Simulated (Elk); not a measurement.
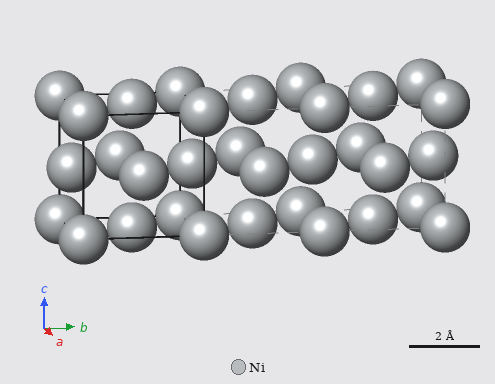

A spheres-only rendering, viewed slightly off an axis. Solid lines give the drawn cell (a repeat of the simulation cell), repeated here 1×3×1 times. Cell: a = 3.536 Å, b = 3.536 Å, c = 3.607 Å, α = 90.00°, β = 90.00°, γ = 90.00°.

The element is nickel. Strictly the space group is I4/mmm (No. 139, within 0.01 Å). It is a distorted form of a face-centred cubic structure, space group Fm-3m (No. 225) within 0.25 Å: face-centred cubic (Cu type). The cell holds four atoms. Ni is linked to twelve Ni in a cuboctahedral arrangement at about 2.5 Å.

The structure was taken from a structure as deposited in the Crystallography Open Database. The cell was then strained or its atoms displaced on purpose. It went into a calculation with Elk.

The Elk run behind this took 3.5 min of wall time on one thread of Arm Neoverse N1. The command was `OMP_NUM_THREADS=1 elk`. The host was shared with other jobs.
